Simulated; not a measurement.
# MnV: magnetic order and moments

Aim, for MnV: make a base run at the listed cell, then find which magnetic order is lowest.

Method: DFT PBE, scalar-relativistic, plane waves, PAW.

## Step 1: The starting structure

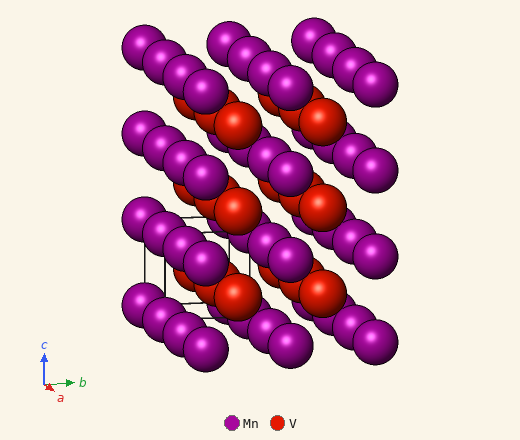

The starting structure, seen slightly off an axis (manganese purple, vanadium red). 3×2×3 cells are drawn. Atoms on the faces are drawn again on the opposite ones.

Structure file:

```xyz
2
Lattice="2.9000 0.0000 0.0000 0.0000 2.9000 0.0000 0.0000 0.0000 2.9000" Properties=species:S:1:pos:R:3 pbc="T T T"
Mn    0.0000    0.0000    0.0000
V     1.4500    1.4500    1.4500
```

Source of the structure: the Crystallography Open Database. It is taken as it stands there.

## Step 2: A first look at the start

File input.yaml:

```yaml
crystal:
  lattice:
    - [2.9, 0.0, 0.0]
    - [0.0, 2.9, 0.0]
    - [0.0, 0.0, 2.9]
  atoms:
    - { symbol: Mn, position: [0.0, 0.0, 0.0], spin: 4.0 }
    - { symbol: V, position: [0.5, 0.5, 0.5], spin: 2.0 }
basis:
  ecutwfc: 420
kpoints:
  mp_grid: { grid: [6, 6, 6] }
hamiltonian:
  xc: pbe
scf:
  occupations: { method: gaussian, width: 0.1 }
output:
  forces: true
  stress: true
  eigenvalues: true
  populations: true
magnetization:
  spin_polarized: true
```

The run is started by

```bash
dft run input.yaml --threads 1 --pin off --max-ram 2560MiB --backend cpu --events-out ev --progress --plain --runs-dir out
```

Standard output, shortened:

```text
Warning: RAYON_NUM_THREADS=1 ignored (pool sized by the plan → 1); use --threads N
[...]
Pseudopotentials: kind: paw
Pseudopotential: Mn, paw, valence charge 15, recommended cutoff 420 eV (normal), Mn.paw
Pseudopotential: V, paw, valence charge 13, recommended cutoff 420 eV (normal), V.paw
Functional definition: PBE
[...]
Crystal: 2 atoms, lattice volume = 24.389 Å³
Basis set: ecut = 420 eV, 461 PW (Γ), exchange–correlation on 40×40×40 points (8 copies of the dense FFT grid, shifted against one another)
Bands: 21, of which v1, the nominal top of the filled ones, is band 14 counted from 1 (13 counted from 0)
Symmetry: 48 space group operations
Space group: Pm-3m (ITA 221), of the structure as read, at distance tolerance 2.9e-5 Å
Magnetic group: BNS 221.92 (UNI 1594), of the structure as read, at distance tolerance 2.9e-5 Å
k-points: 20 of 216
[...]
Starting moments: Σ|m| = 6 μB on 2 of 2 sites
[...]
SCF iter   1: F=—  HF=-6815.648174 eV  |F-HF|=—  |Δ(HF+E_count)|=         —  Δρ=3.44e-1 (↑3.44e-1 ↓2.19e-1)  dr2=4.16e0  dr2_m=1.73e1  M=0.143 μB ∫|m|=0.642 μB  β_m=0.30  ethr=3.10e-3  ⟨swp⟩=4.0  Hψ=2984  notcnv=0
[...]
SCF iter  14: F=-6811.819232 eV  HF=-6811.819232 eV  |F-HF|=1.40e-10  |Δ(HF+E_count)|=  2.36e-11  Δρ=3.95e-7 (↑3.43e-7 ↓3.95e-7)  dr2=1.47e-10  dr2_m=2.43e-13  M=0.000 μB ∫|m|=0.000 μB  ethr=1.00e-12  ⟨swp⟩=5.5  Hψ=2725  notcnv=0
[...]
WARN: the starting moments were not kept: the SCF closed with an absolute magnetisation of 5.6e-6 μB, where they sum to 6 μB in size (2 sites). That is at most 0.1 of that sum. Measured as dr2_m measures the in/out step, that magnetisation stands 1.6e-11 eV from none, at or under the [...]
SCF converged after 14 iterations
Magnetization: 0.0000 μB (14.0000 up, 14.0000 down)
Absolute magnetization: 0.0000 μB (∫|ρ↑−ρ↓|, with the PAW one-centre terms)
Spin contamination: 0.0000 ħ² per cell (⟨S²⟩ above its minimum at these occupations)
Per-site moments (μB) at R_I (Å): [(2.7999317806090274e-6, 1.0359828892771348), (-2.3490289476049373e-6, 1.0359828892771348)]
Free energy (F): -6811.819232 eV
[...]
E sigma→0 (E₀):  -6811.818515 eV
Entropy (-TS):   -0.001436 eV (-0.718 meV/atom)
Fermi energy:    18.307271 eV
[...]
--- Forces (eV/Å), atoms counted from 1 ---
  atom   1  Mn    -0.00000000     0.00000000     0.00000000
  atom   2  V      0.00000000    -0.00000000    -0.00000000
[...]
--- Stress (GPa, compression-positive) ---
       -6.481380       0.000000       0.000000
        0.000000      -6.481380       0.000000
        0.000000       0.000000      -6.481380
  P = ⅓ Tr σ = -6.4814 GPa (-64.814 kbar)
--- Band table (eV; the first three rows and the last of 40) ---
  k-point 0 ↑: bands = ["-60.8302", "-46.0151", "-29.5498", "-29.5498", "-29.5498", "-19.7247", "-19.7247", "-19.7247", "10.6816", "14.3547", "14.3547", "17.4712", "17.4712", "17.4712", "19.5058", "19.5058", "20.8966", "20.8966", "20.8966", "28.4473", "28.4473"]
[...]
--- Löwdin populations: 2 sites ---
  site symbol       q [e]    m [muB]
     0     Mn     14.9123     0.0000
     1      V     12.7405    -0.0000
  spilling = 0.012399 (of n_electrons = 28.000000)
```

Run time: 3.2 s. Hardware: 1 thread of Arm Neoverse V2, shared host; peak memory 0.31 GiB.

Per atom:

| atom | Löwdin electrons |
| --- | --- |
| Mn1 | 14.91 |
| V2 | 12.74 |

The Löwdin counts miss 0.35 of the 28 electrons, which the atomic orbitals do not span, so they are no charges.

The probe gives pressure -6.5 GPa, largest force 0.00 eV/Å, gap on this mesh none (metal). By this gap the next run takes a mesh of 14×14×14.

## Step 3: The base run

File input.yaml:

```yaml
crystal:
  lattice:
    - [2.9, 0.0, 0.0]
    - [0.0, 2.9, 0.0]
    - [0.0, 0.0, 2.9]
  atoms:
    - { symbol: Mn, position: [0.0, 0.0, 0.0] }
    - { symbol: V, position: [0.5, 0.5, 0.5] }
basis:
  ecutwfc: 420
kpoints:
  mp_grid: { grid: [14, 14, 14] }
hamiltonian:
  xc: pbe
scf:
  occupations: { method: gaussian, width: 0.1 }
output:
  forces: true
  stress: true
  eigenvalues: true
  populations: true
  write_density: true
  write_potential: true
  elf: true
  volumetric_format: npy
```

The run is started by

```bash
dft run input.yaml --threads 1 --pin off --max-ram 2560MiB --backend cpu --events-out ev --progress --plain --runs-dir out
```

Standard output, shortened:

```text
Warning: RAYON_NUM_THREADS=1 ignored (pool sized by the plan → 1); use --threads N
[...]
[... 4 set-up lines as earlier in the session ...]
[...]
Crystal: 2 atoms, lattice volume = 24.389 Å³
Basis set: ecut = 420 eV, 461 PW (Γ), exchange–correlation on 40×40×40 points (8 copies of the dense FFT grid, shifted against one another)
Bands: 18, of which v1, the nominal top of the filled ones, is band 14 counted from 1 (13 counted from 0)
[... 2 set-up lines as earlier in the session ...]
k-points: 120 of 2744
[...]
SCF iter   1: F=—  HF=-6811.816664 eV  |F-HF|=—  |Δ(HF+E_count)|=         —  Δρ=8.44e-3  dr2=1.99e-2  ethr=1.77e-3  ⟨swp⟩=3.5  Hψ=7621  notcnv=0
[...]
SCF converged after 7 iterations
Free energy (F): -6811.816025 eV
[...]
E sigma→0 (E₀):  -6811.814633 eV
Entropy (-TS):   -0.002785 eV (-1.392 meV/atom)
Fermi energy:    18.316876 eV
[...]
--- Forces (eV/Å), atoms counted from 1 ---
  atom   1  Mn    -0.00000000     0.00000000    -0.00000000
  atom   2  V      0.00000000    -0.00000000    -0.00000000
[...]
--- Stress (GPa, compression-positive) ---
       -6.733024      -0.000000       0.000000
        0.000000      -6.733024       0.000000
        0.000000       0.000000      -6.733024
  P = ⅓ Tr σ = -6.7330 GPa (-67.330 kbar)
--- Band table (eV; the first three rows and the last of 120) ---
  k-point 0: bands = ["-60.7929", "-45.9979", "-29.5145", "-29.5145", "-29.5145", "-19.7087", "-19.7087", "-19.7087", "10.6824", "14.3670", "14.3670", "17.4938", "17.4938", "17.4938", "19.5264", "19.5264", "20.9169", "20.9169"]
[...]
--- Löwdin populations: 2 sites ---
  site symbol       q [e]
     0     Mn     14.9213
     1      V     12.7413
  spilling = 0.012050 (of n_electrons = 28.000000)
```

Run time: 3.4 s. Hardware: 1 thread of Arm Neoverse V2, shared host; peak memory 0.34 GiB.

By site:

```csv
atom,Löwdin electrons
Mn1,14.92
V2,12.74
```

The Löwdin counts miss 0.34 of the 28 electrons, which the atomic orbitals do not span, so they are no charges.

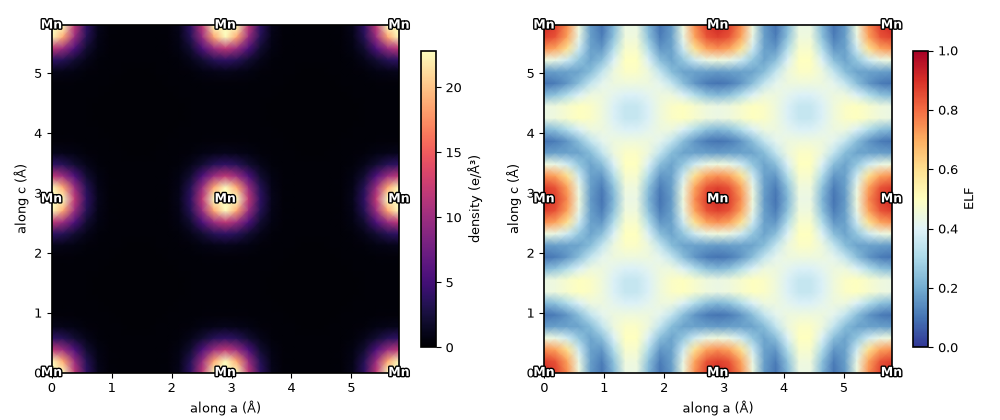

Density (left) and ELF (right) in a lattice plane of the grid's cell (edges 2.90 and 2.90 Å, at 0.000 of the third edge), which holds Mn. Only atoms in the plane are labelled; the density scale stops at 22.83 e/Å³. Both are smooth fields of the valence electrons: close to the nuclei they are not physical.

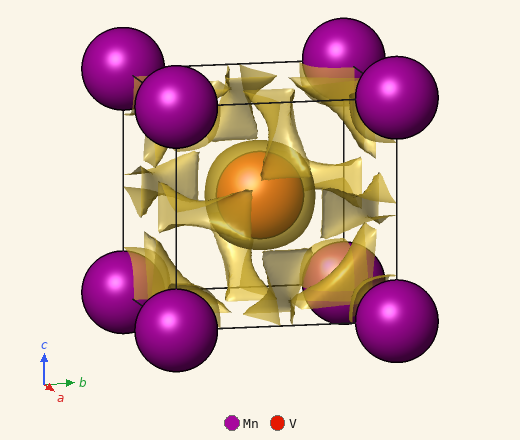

Surface of ELF = 0.44, drawn in one cell.

Outside the cores ELF peaks at 0.50 between the atoms, 1.5 Å from Mn.

This run gives -3405.9073 eV/atom at zero smearing, pressure -6.73 GPa and no gap on the mesh.

## Step 4: Start: large parallel starting moments

File input.yaml:

```yaml
crystal:
  lattice:
    - [2.9, 0.0, 0.0]
    - [0.0, 2.9, 0.0]
    - [0.0, 0.0, 2.9]
  atoms:
    - { symbol: Mn, position: [0.0, 0.0, 0.0], spin: 5.0 }
    - { symbol: V, position: [0.5, 0.5, 0.5], spin: 3.5 }
basis:
  ecutwfc: 420
kpoints:
  mp_grid: { grid: [14, 14, 14] }
hamiltonian:
  xc: pbe
scf:
  occupations: { method: gaussian, width: 0.1 }
  lower_state_search: "off"
output:
  forces: true
  stress: true
  eigenvalues: true
  populations: true
magnetization:
  spin_polarized: true
```

The run is started by

```bash
dft run input.yaml --threads 1 --pin off --max-ram 2560MiB --backend cpu --events-out ev --progress --plain --runs-dir out
```

Standard output, shortened:

```text
Warning: RAYON_NUM_THREADS=1 ignored (pool sized by the plan → 1); use --threads N
[...]
[... 4 set-up lines as earlier in the session ...]
[...]
Crystal: 2 atoms, lattice volume = 24.389 Å³
Basis set: ecut = 420 eV, 461 PW (Γ), exchange–correlation on 40×40×40 points (8 copies of the dense FFT grid, shifted against one another)
Bands: 23, of which v1, the nominal top of the filled ones, is band 14 counted from 1 (13 counted from 0)
[... 2 set-up lines as earlier in the session ...]
Magnetic group: BNS 221.92 (UNI 1594), of the structure as read, at distance tolerance 2.9e-5 Å
k-points: 120 of 2744
[...]
Starting moments: Σ|m| = 8.5 μB on 2 of 2 sites
[...]
WARN: the starting moments were not kept: the SCF closed with an absolute magnetisation of 2.6e-5 μB, where they sum to 8.5 μB in size (2 sites). That is at most 0.1 of that sum. Measured as dr2_m measures the in/out step, that magnetisation stands 3.4e-10 eV from none, at or under the [...]
SCF converged after 25 iterations
Magnetization: -0.0000 μB (14.0000 up, 14.0000 down)
Absolute magnetization: 0.0000 μB (∫|ρ↑−ρ↓|, with the PAW one-centre terms)
Spin contamination: 0.0000 ħ² per cell (⟨S²⟩ above its minimum at these occupations)
Per-site moments (μB) at R_I (Å): [(-1.3157984365196235e-5, 1.0359828892771348), (1.100615542425461e-5, 1.0359828892771348)]
Free energy (F): -6811.816025 eV
[...]
E sigma→0 (E₀):  -6811.814633 eV
Entropy (-TS):   -0.002785 eV (-1.392 meV/atom)
Fermi energy:    18.316887 eV
[...]
--- Forces (eV/Å), atoms counted from 1 ---
  atom   1  Mn    -0.00000000     0.00000000     0.00000000
  atom   2  V      0.00000000     0.00000000     0.00000000
[...]
--- Stress (GPa, compression-positive) ---
       -6.733106       0.000000      -0.000000
        0.000000      -6.733106       0.000000
        0.000000       0.000000      -6.733106
  P = ⅓ Tr σ = -6.7331 GPa (-67.331 kbar)
--- Band table (eV; the first three rows and the last of 240) ---
[... band rows left out ...]
[...]
--- Löwdin populations: 2 sites ---
  site symbol       q [e]    m [muB]
     0     Mn     14.9213    -0.0000
     1      V     12.7413     0.0000
  spilling = 0.012050 (of n_electrons = 28.000000)
```

Run time: 14 s. Hardware: 1 thread of Arm Neoverse V2, shared host; peak memory 0.39 GiB.

Read-out: -3405.9073 eV/atom at zero smearing, pressure -6.73 GPa and no gap on the mesh. The moments have vanished. The log warns that the starting moments were lost.

## Step 5: Magnetic start: ferrimagnetic in the cell, signs +-

input.yaml, as its differences from that of step 4:

```diff
@@ -6,4 +6,4 @@
   atoms:
-    - { symbol: Mn, position: [0.0, 0.0, 0.0], spin: 5.0 }
-    - { symbol: V, position: [0.5, 0.5, 0.5], spin: 3.5 }
+    - { symbol: Mn, position: [0.0, 0.0, 0.0], spin: 4.0 }
+    - { symbol: V, position: [0.5, 0.5, 0.5], spin: -2.0 }
 basis:
```

The run is started by

```bash
dft run input.yaml --threads 1 --pin off --max-ram 2560MiB --backend cpu --events-out ev --progress --plain --runs-dir out
```

Standard output, shortened:

```text
Warning: RAYON_NUM_THREADS=1 ignored (pool sized by the plan → 1); use --threads N
[...]
[... 4 set-up lines as earlier in the session ...]
[...]
Crystal: 2 atoms, lattice volume = 24.389 Å³
Basis set: ecut = 420 eV, 461 PW (Γ), exchange–correlation on 40×40×40 points (8 copies of the dense FFT grid, shifted against one another)
Bands: 21, of which v1, the nominal top of the filled ones, is band 14 counted from 1 (13 counted from 0)
[... 2 set-up lines as earlier in the session ...]
Magnetic group: BNS 221.92 (UNI 1594), of the structure as read, at distance tolerance 2.9e-5 Å
k-points: 120 of 2744
[...]
Starting moments: Σ|m| = 6 μB on 2 of 2 sites
[...]
WARN: the starting moments were not kept: the SCF closed with an absolute magnetisation of 2.5e-5 μB, where they sum to 6 μB in size (2 sites). That is at most 0.1 of that sum. Measured as dr2_m measures the in/out step, that magnetisation stands 3.4e-10 eV from none, at or under the [...]
SCF converged after 28 iterations
Magnetization: -0.0000 μB (14.0000 up, 14.0000 down)
Absolute magnetization: 0.0000 μB (∫|ρ↑−ρ↓|, with the PAW one-centre terms)
Spin contamination: 0.0000 ħ² per cell (⟨S²⟩ above its minimum at these occupations)
Per-site moments (μB) at R_I (Å): [(-1.28556800424692e-5, 1.0359828892771348), (1.0490430197507959e-5, 1.0359828892771348)]
Free energy (F): -6811.816025 eV
[...]
E sigma→0 (E₀):  -6811.814633 eV
Entropy (-TS):   -0.002785 eV (-1.392 meV/atom)
Fermi energy:    18.316886 eV
[...]
--- Forces (eV/Å), atoms counted from 1 ---
  atom   1  Mn    -0.00000000    -0.00000000    -0.00000000
  atom   2  V      0.00000000    -0.00000000     0.00000000
[...]
--- Stress (GPa, compression-positive) ---
       -6.733148       0.000000       0.000000
        0.000000      -6.733148       0.000000
        0.000000       0.000000      -6.733148
  P = ⅓ Tr σ = -6.7331 GPa (-67.331 kbar)
--- Band table (eV; the first three rows and the last of 240) ---
[... band rows left out ...]
[...]
--- Löwdin populations: 2 sites ---
  site symbol       q [e]    m [muB]
     0     Mn     14.9213    -0.0000
     1      V     12.7413     0.0000
  spilling = 0.012050 (of n_electrons = 28.000000)
```

Run time: 16 s. Hardware: 1 thread of Arm Neoverse V2, shared host; peak memory 0.38 GiB.

Result: -3405.9073 eV/atom at zero smearing, pressure -6.73 GPa and no gap on the mesh. The moments have vanished. The log warns that the starting moments were lost.

## Step 6: Which state is lowest

All runs keep the base geometry. Signs run over the atoms with starting moments. Energies are extrapolated to zero smearing. The moments by site are integrated in spheres around the atoms, sized by the neighbour distance.

```
                              start                    ends  energy above the lowest (meV/atom)  site moments (μB)  gap on the mesh (eV)  pressure (GPa)  CPU time
                            no spin  non-magnetic (imposed)                                0.00               none                 metal            -6.7     3.4 s
    large parallel starting moments            non-magnetic                                0.00     none over 0.05                 metal            -6.7      15 s
ferrimagnetic in the cell, signs +-            non-magnetic                                0.00     none over 0.05                 metal            -6.7      17 s
```

## Step 7: Outcome

| quantity | value |
| --- | --- |
| base run | pressure -6.7 GPa, largest force 0.00 eV/Å, no gap on the mesh |
| magnetic state | non-magnetic from all starts in the table |

**Reading.** All starts in the table end without moments: as far as tried, the cell is non-magnetic at this level.
